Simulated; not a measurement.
# Phonon branches of Pt

Pt (space group Fm3̄m, No. 225); a = 3.918 Å. Frequencies computed with PBEsol by linear response on a 4 × 4 × 4 mesh of wavevectors (a plane-wave cutoff of 420 eV and 20 × 20 × 20 k-points), at the computed lattice constants. The density of states is smoothed a little.

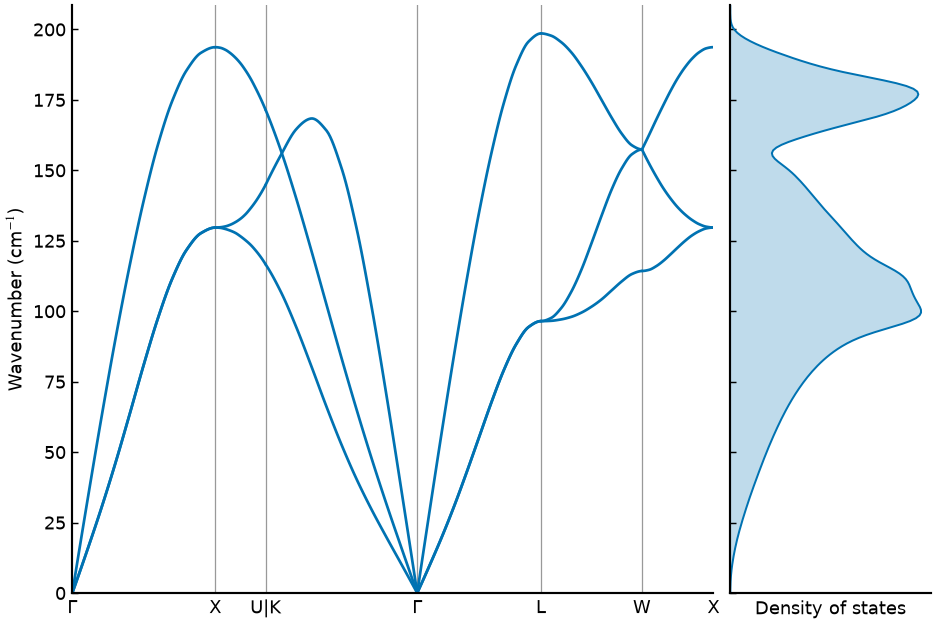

The highest frequency on these lines is 199 cm⁻¹, at L. Along Γ–X, for example, the two lowest branches coincide: they are the transverse acoustic pair, which reaches 130 cm⁻¹ at X. At 300 K the thermal energy kT corresponds to 209 cm⁻¹; the harmonic heat capacity then reaches 97 % of the classical 3R per mole of atoms.

| point | frequencies (cm⁻¹) |
| --- | --- |
| Γ | 0.0 (3×) |
| X | 130 (2×), 194 |
| U, K | 117, 145, 171 |
| L | 96.5 (2×), 199 |
| W | 114, 157 (2×) |

Measured cost: 78 s on 8 threads of Arm Neoverse V2, shared host (DFPT phonons, PBEsol, Pt, 1 atom, k-mesh 20×20×20, cutoff 420 eV, q-mesh 4×4×4).
